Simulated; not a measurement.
TiAl

The calculation's input:

```
crystal:
  lattice:
    - [2.8192058966, 0.0, 0.0]
    - [0.0, 2.8192058966, 0.0]
    - [0.0, 0.0, 4.3269172101]
  atoms:
    - { symbol: Ti, position: [0.0, 0.0, 0.0] }
    - { symbol: Al, position: [0.5, 0.5, 0.5] }
basis:
  ecutwfc: 520.0
kpoints:
  mp_grid: { grid: [18, 18, 12] }
hamiltonian:
  xc: pbesol
scf:
  occupations: { method: gaussian, width: 0.15 }
output:
  forces: true
  stress: true
  eigenvalues: true
  write_density: true
  write_potential: true
  elf: true
  volumetric_format: npy
```

Run with:

```sh
dft run input.yaml --threads 1 --pin off --max-ram 2048MiB --backend cpu --events-out ev --progress --plain --runs-dir out
```

Below, planes, directions and counts refer to the conventional cell (a = 2.82 Å, b = 2.82 Å, c = 4.33 Å, α = 90.00°, β = 90.00°, γ = 90.00°).

Space group P4/mmm; computed pressure about −9 GPa in this cell; computed without spin polarisation.

These are results of an electronic-structure code, DFT PBEsol, scalar-relativistic, plane waves, PAW, not measurements.

Core electrons are frozen (PAW), and the valence fields are smoothed inside the atomic spheres.

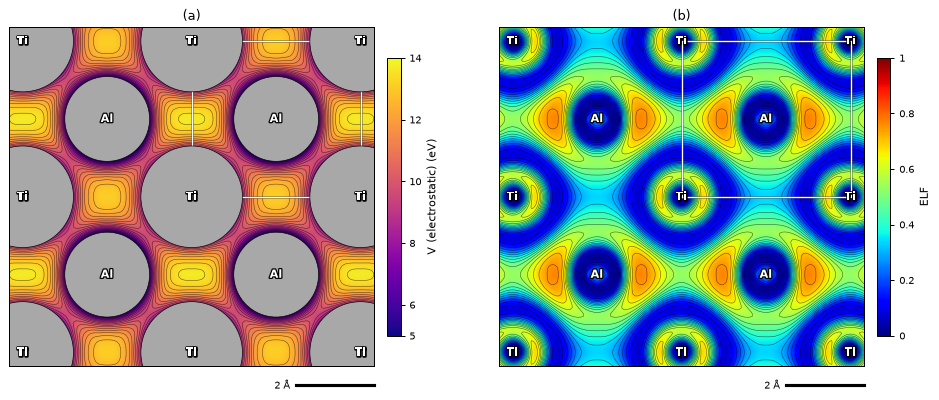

Figure 1. (a) electrostatic potential (local pseudopotential plus Hartree) felt by an electron; (b) ELF on the (11̄0) plane of the conventional cell. Grey discs cover the atomic cores in the potential map.

> Read the bonding off the picture.

The section cuts through Ti and Al sites.
Ti–Al (2.94 Å): the ELF is about 0.40 at the midpoint.
The features right at Ti lie inside the PAW spheres, where the map follows smoothed inner orbitals and isn't to be read closely.
Outside the cores the potential energy rises away from the atoms and is highest about 2.0 Å from the nearest atoms; its zero is arbitrary.

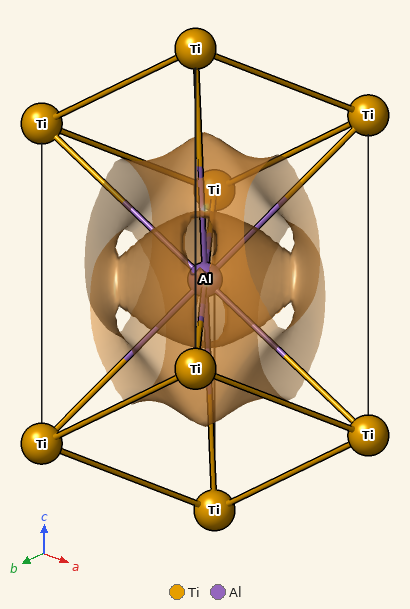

Figure 2. Isosurface of the ELF at 0.55 (orange), seen at an oblique angle. Only the valence region is drawn (cores and ρ < 0.01 e/Å³ removed). Sticks mark near contacts.

> What do the ELF domains correspond to?

The ELF exceeds this value in sheets that run through the cell in two directions, counted in one cell of 2 atoms. Regions shared between cells count once. Along the contacts the grid gives the following. Ti–Ti (2.82 Å): the ELF is about 0.30 at the midpoint. Al–Al (2.82 Å): the ELF peaks at about 0.70 between the atoms.

> Metal or insulator at this level of theory?

It is gapless in this calculation (a metal or semimetal).

Run time: the PBEsol single point behind this (2 atoms in its input) needed 6.8 s of wall time on one thread of Intel Xeon 6975P-C (Granite Rapids), with a peak memory of 0.53 GiB. The host was shared, and the program was a development build.
